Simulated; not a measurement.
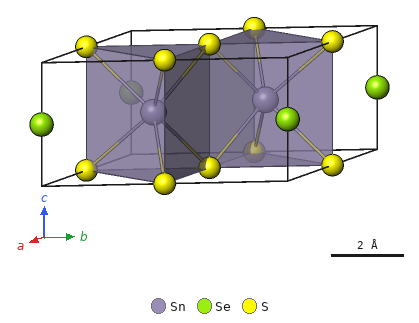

**Figure 1.** The structure as given in the input (polyhedral view of the cell of the calculation, seen slightly off an axis; polyhedra are completed across the faces of the cell). An atom can appear more than once, as a periodic image.

Band-structure calculation of Sn2SeS3

The run: band-structure calculation of Sn2SeS3 (P6/mmm, 6 atoms in the cell). Method and program: DFT PBE, scalar-relativistic, plane waves, PAW, no spin polarisation.

The structure was made by a generator, so it may or may not be a known phase.

### Output
```
scf.n_extra_bands = 15 over 31 filled bands (N_el = 62.0): the run solves 46 bands
Engine: dft, x86_64-unknown-linux-gnu
Pseudopotentials: kind: paw
Pseudopotential: Sn, paw, valence charge 14, recommended cutoff 420 eV (normal), Sn.paw
Pseudopotential: Se, paw, valence charge 16, recommended cutoff 420 eV (normal), Se.paw
Pseudopotential: S, paw, valence charge 6, recommended cutoff 420 eV (normal), S.paw
Functional definition: PBE
  parameter kappa = 0.804
  parameter beta = 0.06672455060314922
  exchange = pbe_x(kappa = kappa, mu = beta*pi^2/3)
  correlation = pbe_c(beta = beta)
Crystal: 6 atoms, lattice volume = 149.014 Å³
Basis set: ecut = 420 eV, 2849 PW (Γ), exchange–correlation on 96×96×48 points (8 copies of the dense FFT grid, shifted against one another)
Bands: 46, of which v1, the nominal top of the filled ones, is band 31 counted from 1 (30 counted from 0)
Symmetry: 24 space group operations
Space group: P6/mmm (ITA 191), of the structure as read, at distance tolerance 5.3e-5 Å
k-points: 42 of 360
Non-local potential: Sn, projectors of the file, l = 0: 2, l = 1: 2, l = 2: 2, l = 3: 2
Non-local potential: Se, projectors of the file, l = 0: 2, l = 1: 2, l = 2: 3, l = 3: 1
Non-local potential: S, projectors of the file, l = 0: 2, l = 1: 2, l = 2: 2
PAW form: soft (Blöchl's): semilocal exchange-correlation on the pseudo side does not see the compensation charge
PAW one-centre angular grid: Sn, 590 points (default); XC on 64 Gauss nodes
PAW one-centre angular grid: Se, 590 points (default); XC on 64 Gauss nodes
PAW one-centre angular grid: S, 110 points (default); XC on 64 Gauss nodes
Initial density: superposition of atomic densities (neutral atoms: chi_scale 0, normalization atom), corrected by the library's trained network
Initial wavefunctions: pseudopotential atomic-orbital guess
Functional: x = pbe(κ = 0.804, μ = 0.2195149727645171), c = pbe(β = 0.06672455060314922)
SCF iter   1: F=—  HF=-20222.641093 eV  |F-HF|=—  |Δ(HF+E_count)|=         —  Δρ=4.79e-3  dr2=5.96e-2  ethr=1.77e-3  ⟨swp⟩=6.6  Hψ=8889  notcnv=0  defer=159
preconditioner: auto → Kerker (q_TF=auto, 2.357 Å⁻¹)  [metal: Δε(μ)=0.008 eV  Ē_g=17.406 eV  σ=0.100 eV  W_gap=0.05  n_scr=32 (ndim 8)  ℏωp=21.9 eV  f_vac=0.000  D(μ)=7.92/eV (n_scr^D=68)]
SCF iter   2: F=—  HF=-20222.632099 eV  |F-HF|=—  |Δ(HF+E_count)|=   8.99e-3  Δρ=2.66e-3  dr2=2.56e-2  ethr=9.61e-5  ⟨swp⟩=1.0  Hψ=2268  notcnv=0  defer=194
SCF iter   3: F=—  HF=-20222.628187 eV  |F-HF|=—  |Δ(HF+E_count)|=   3.91e-3  Δρ=1.01e-3  dr2=1.04e-3  ethr=4.13e-5  ⟨swp⟩=2.0  Hψ=2058  notcnv=0  defer=194
SCF iter   4: F=—  HF=-20222.627929 eV  |F-HF|=—  |Δ(HF+E_count)|=   2.58e-4  Δρ=3.21e-4  dr2=2.58e-4  ethr=1.68e-6  ⟨swp⟩=2.2  Hψ=2472  notcnv=0  defer=194
SCF iter   5: F=—  HF=-20222.627976 eV  |F-HF|=—  |Δ(HF+E_count)|=   4.69e-5  Δρ=1.21e-4  dr2=4.50e-5  ethr=4.17e-7  ⟨swp⟩=2.0  Hψ=1953  notcnv=0  defer=194
SCF iter   6: F=—  HF=-20222.628035 eV  |F-HF|=—  |Δ(HF+E_count)|=   5.88e-5  Δρ=5.25e-5  dr2=1.05e-5  ethr=7.26e-8  ⟨swp⟩=2.0  Hψ=2825  notcnv=0  defer=194
SCF iter   7: F=—  HF=-20222.628035 eV  |F-HF|=—  |Δ(HF+E_count)|=   1.39e-7  Δρ=1.74e-5  dr2=5.98e-7  ethr=1.70e-8  ⟨swp⟩=2.0  Hψ=2849  notcnv=0  defer=194
SCF iter   8: F=-20222.628035 eV  HF=-20222.628035 eV  |F-HF|=1.95e-8  |Δ(HF+E_count)|=   3.37e-7  Δρ=4.05e-6  dr2=4.12e-8  ethr=1.61e-10  ⟨swp⟩=16.3  Hψ=15608  notcnv=0
SCF 1 converged in 8 iterations: F = -20222.628035 eV  dr2 = 4.12e-8
  greatest PAW one-centre occupation: 1.000 electrons in one spin orbital (limit 2), on the Se atom at site 2 (counted from 0), in its partial waves of l = 2
```

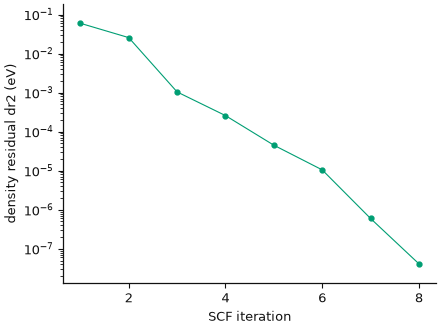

**Figure 2.** Convergence of the self-consistent field: density residual dr2 against the SCF iteration. The residual falls at every step.

```
NSCF: frozen V_eff on 129 k-points
NSCF: frozen V_eff on 70 k-points
SCF converged after 8 iterations
Free energy (F): -20222.628035 eV
Harris-Foulkes:  -20222.628035 eV  (|F-HF|=1.95e-8)
Internal energy: -20222.584763 eV  (E = F + TS)
E sigma→0 (E₀):  -20222.606399 eV
Entropy (-TS):   -0.043273 eV (-7.212 meV/atom)
Fermi energy:    6.660556 eV
--- Per-component energies (eV) ---
  E_band       = -656.359236
  E_kinetic    = 805.979050
  E_local      = -5043.176555  (includes V_loc(G=0)·N_el)
  E_nonlocal   = -572.321317
  E_hartree    = 2605.585086
  E_xc         = -1156.107871
  E_vxc        = -546.604601  (∫ρ·V_xc dr)
  E_paw        = -11987.863212  (= ΣΔE_a)
  E_vpaw       = -511.400079  (= ΣTr[D̂ρ^β])
  E_aug_tail   = -0.000557  (compensation charges beyond the density's cutoff)
  E_ewald      = -4874.679386
  E_smearing   = -0.043273  (= −TS)
  E_closure    = 0.000000  (closes the sum)
  Σ components = -20222.628035   (vs F -20222.628035, Δ=0.00e0)
--- Forces (eV/Å), atoms counted from 1 ---
  atom   1  Sn     0.00000000    -0.00000000     0.00000000
  atom   2  Sn     0.00000000     0.00000000     0.00000000
  atom   3  Se     0.00000000     0.00000000     0.00000000
  atom   4  S      0.00000000    -0.00000000     0.00000000
  atom   5  S      0.00000000     0.00000000     0.00000000
  atom   6  S     -0.00000000    -0.00000000     0.00000000
  max |Σ_I F_I| component: 1.39e-17 eV/Å
--- Stress (GPa, compression-positive) ---
       -0.004355      -0.000000       0.000000
       -0.000000      -0.004355       0.000000
        0.000000       0.000000      -0.009704
  P = ⅓ Tr σ = -0.0061 GPa (-0.061 kbar)
--- Band table (eV; the first three rows and the last of 42) ---
  k-point 0: bands = ["-40.3907", "-40.3468", "-40.3468", "-40.2152", "-40.2152", "-14.9470", "-14.9379", "-14.9011", "-14.9011", "-14.8839", "-14.8839", "-14.8787", "-14.8787", "-14.8732", "-14.8732", "-7.4282", "-5.7449", "-5.7449", "-4.7277", "-2.4870", "2.2661", "2.2661", "3.3534", "4.0991", "4.8037", "4.8037", "5.6585", "5.6585", "5.9805", "6.9561", "6.9561", "7.9502", "9.0238", "9.0238", "9.5337", "9.7549", "11.0101", "12.8984", "13.1177", "13.1177", "13.5123", "13.5123", "15.3512", "15.4800", "15.4800", "16.4227"]
  k-point 1: bands = ["-40.3906", "-40.3468", "-40.3468", "-40.2152", "-40.2152", "-14.9362", "-14.9270", "-14.9025", "-14.9025", "-14.8881", "-14.8881", "-14.8793", "-14.8793", "-14.8768", "-14.8768", "-7.3416", "-5.6763", "-5.6763", "-4.6852", "-2.3668", "2.2933", "2.3792", "2.3792", "4.8739", "4.8739", "4.9677", "5.0416", "5.0416", "6.0222", "6.9342", "6.9342", "7.5021", "7.5075", "9.5941", "9.5941", "11.3062", "11.7882", "12.6359", "12.6359", "13.1724", "13.4246", "13.4246", "14.9709", "15.6072", "15.6072", "16.9921"]
  k-point 2: bands = ["-40.3902", "-40.3469", "-40.3469", "-40.2152", "-40.2152", "-14.9134", "-14.9134", "-14.9079", "-14.8983", "-14.8918", "-14.8918", "-14.8905", "-14.8905", "-14.8764", "-14.8764", "-7.0927", "-5.4864", "-5.4864", "-4.5716", "-2.0048", "0.9071", "2.7088", "2.7088", "3.8963", "3.8963", "5.0729", "5.0729", "5.4851", "5.9035", "6.1356", "6.5682", "6.8410", "6.8410", "10.5975", "10.5975", "11.1905", "11.1905", "11.6795", "13.5210", "13.6948", "14.2483", "14.2483", "14.9006", "15.9850", "15.9850", "16.3173"]
  k-point 41: bands = ["-40.3891", "-40.3471", "-40.3471", "-40.2152", "-40.2152", "-14.9558", "-14.9386", "-14.9386", "-14.9210", "-14.8932", "-14.8815", "-14.8815", "-14.8678", "-14.8272", "-14.8272", "-5.6255", "-5.6255", "-4.8979", "-4.2635", "-0.9219", "-0.9219", "1.7829", "2.1115", "2.1115", "4.0138", "4.7704", "4.7704", "4.9562", "5.5689", "5.5689", "5.7868", "6.5829", "6.5829", "8.7264", "10.5975", "11.3175", "11.3175", "11.8086", "11.8086", "14.0244", "14.0244", "15.0414", "15.6530", "15.6530", "17.5759", "17.5759"]
--- Löwdin populations: 6 sites ---
  site symbol       q [e]
     0     Sn     13.3208
     1     Sn     13.3208
     2     Se     16.1636
     3      S      6.3108
     4      S      6.3108
     5      S      6.3108
  spilling = 0.004235 (of n_electrons = 62.000000)
--- Bader charges: 6 sites ---
  site symbol  charge [e]  shift [e]
     0     Sn      1.3133     0.0015
     1     Sn      1.3133     0.0015
     2     Se     -0.1784     0.0000
     3      S     -0.8161     0.0010
     4      S     -0.8161     0.0010
     5      S     -0.8161     0.0010
  estimated error of the sums over rays = 3.5e-4 e
```

### File bader_charges.tsv
```
# site	symbol	x_ang	y_ang	z_ang	partial_charge_e	electrons	volume_ang3	relative_density_drop	shared_charge_e	partial_wave_shift_e
# quadrature_error_electrons = 3.5e-4
0	Sn	0.0000	4.0435	1.7540	1.31330	48.68670	18.24	-	1.31330	0.00147
1	Sn	3.5018	2.0217	1.7540	1.31331	48.68669	18.24	-	1.31331	0.00147
2	Se	0.0000	0.0000	1.7540	-0.17843	34.17843	37.19	-	-0.17843	0.00000
3	S	1.7509	3.0326	0.0000	-0.81608	16.81608	25.11	-	-0.81608	0.00098
4	S	3.5018	0.0000	0.0000	-0.81605	16.81605	25.11	-	-0.81605	0.00098
5	S	-1.7509	3.0326	0.0000	-0.81606	16.81606	25.11	-	-0.81606	0.00098
```

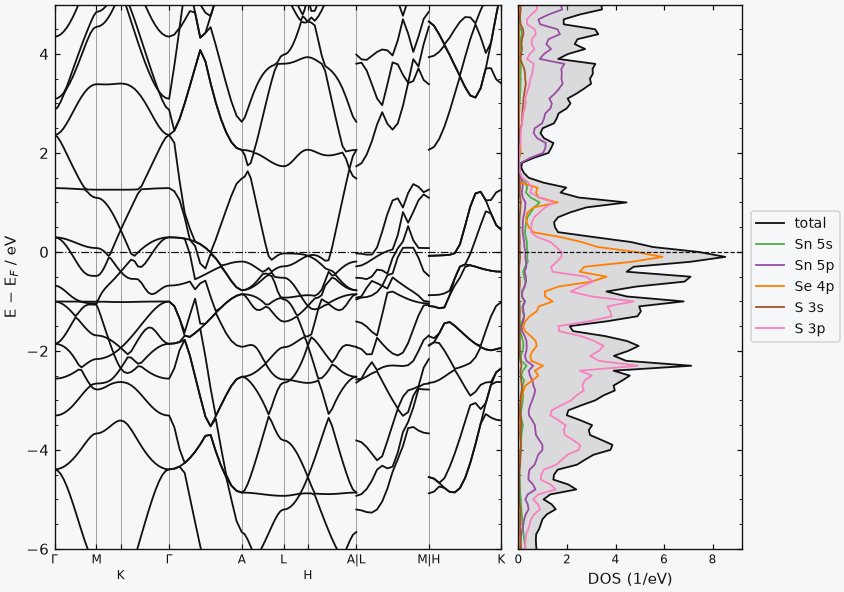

**Figure 3.** Band structure along Γ–M–K–Γ–A–L–H–A|L–M|H–K and density of states (projected on Löwdin-orthogonalised atomic shells), with energies from the Fermi level. Bands cross the Fermi level: a metal at this level of theory.

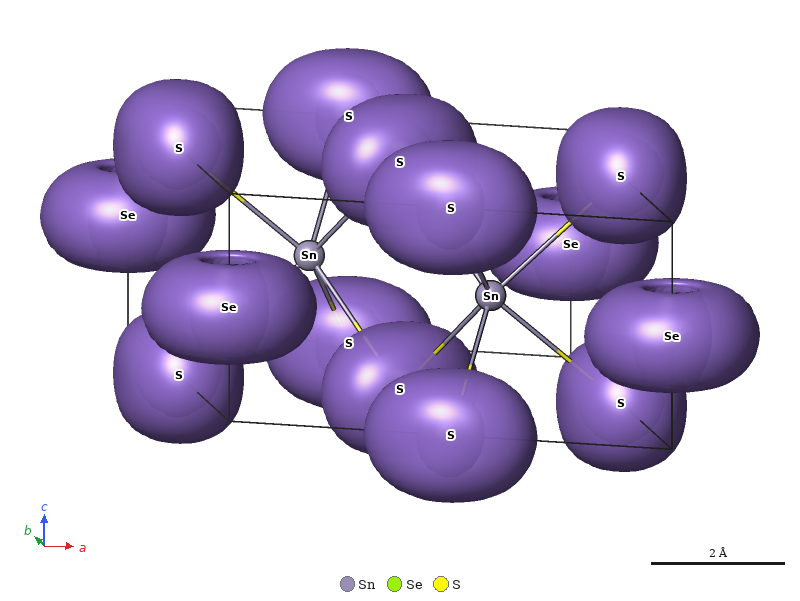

**Figure 4.** Isosurface of the electron localisation function at 0.75 (purple), seen slightly off an axis. Only the valence region is drawn (cores and ρ < 0.01 e/Å³ removed). Sticks mark near contacts. The outline is the cell set on symmetry axes. Along the contacts the grid gives the following. Sn–S (2.68 Å): the ELF is about 0.45 at the midpoint; a polar contact without a shared pair, in a metal. The fields are those of the smooth PAW valence density.

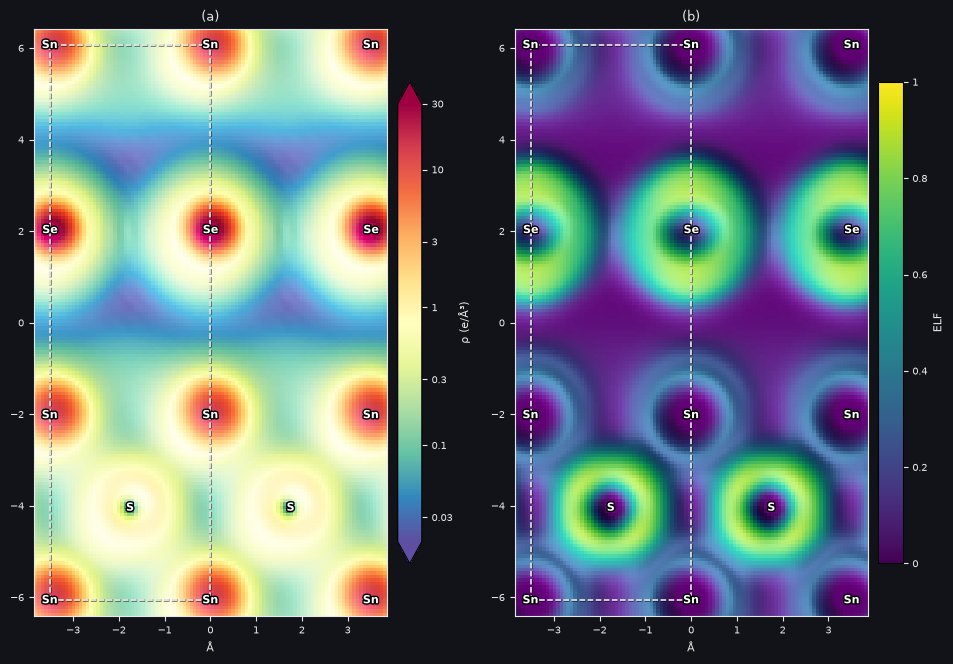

**Figure 5.** (a) valence charge density (pseudo); (b) electron localisation function on the (110) plane of the conventional cell. Atoms in the plane: Sn, Se and S. Sn–S (2.68 Å): ρ at the midpoint is about 0.35 e/Å³; the ELF is about 0.45 at the midpoint; no shared pair; the contact is polar. Away from the nuclei the density in this plane falls to 0.02 e/Å³ at its lowest.

This output came from the following input.

### The input
```yaml
crystal:
  lattice:
    - [7.0035204538, -2.9e-09, 0.0]
    - [-3.5017602244, 6.0652266304, 0.0]
    - [0.0, 0.0, 3.5080409887]
  atoms:
    - { symbol: Sn, position: [0.3333333333, 0.6666666667, 0.5] }
    - { symbol: Sn, position: [0.6666666667, 0.3333333333, 0.5] }
    - { symbol: Se, position: [0.0, 0.0, 0.5] }
    - { symbol: S, position: [0.5, 0.5, 0.0] }
    - { symbol: S, position: [0.5, 0.0, 0.0] }
    - { symbol: S, position: [0.0, 0.5, 0.0] }
basis:
  ecutwfc: 420
kpoints:
  mp_grid: { grid: [6, 6, 10] }
  band_path:
    path:
      - [[0.0, 0.0, 0.0], [0.5, 0.0, 0.0], [0.33333333, 0.33333333, 0.0], [0.0, 0.0, 0.0], [0.0, 0.0, 0.5], [0.5, 0.0, 0.5], [0.33333333, 0.33333333, 0.5], [0.0, 0.0, 0.5]]
      - [[0.5, 0.0, 0.5], [0.5, 0.0, 0.0]]
      - [[0.33333333, 0.33333333, 0.5], [0.33333333, 0.33333333, 0.0]]
    npoints: 14
hamiltonian:
  xc: pbe
scf:
  occupations: { method: gaussian, width: 0.1 }
  n_extra_bands: 15
output:
  forces: true
  stress: true
  eigenvalues: true
  populations: true
  dos: { projected: true, de: 0.02, nscf_kmesh: { grid: [8, 8, 12] } }
  bader: true
  write_density: true
  write_potential: true
  elf: true
  volumetric_format: npy
```

Command:
```bash
dft run input.yaml --threads 1 --pin off --max-ram 2560MiB --backend cpu --events-out ev --progress --plain --runs-dir out
```

### Results in brief

```json
{"quantity": "outcome", "value": "converged"}
{"quantity": "space group (tolerance 0.01 Å)", "value": "P6/mmm (191)"}
{"quantity": "electrons treated", "value": "62"}
{"quantity": "free energy", "value": "−20222.6280 eV"}
{"quantity": "Fermi energy", "value": "6.661 eV"}
{"quantity": "gap on the k-point mesh", "value": "none (metallic)"}
{"quantity": "pressure", "value": "−0.01 GPa"}
{"quantity": "largest force (length of the vector)", "value": "under 0.001 eV/Å"}
{"quantity": "hardware", "value": "1 thread of Intel Xeon @ 2.50GHz (Skylake/Cascade Lake), 189 GiB of memory available, shared host"}
{"quantity": "wall time", "value": "2.8 min"}
{"quantity": "peak memory", "value": "0.76 GiB"}
```
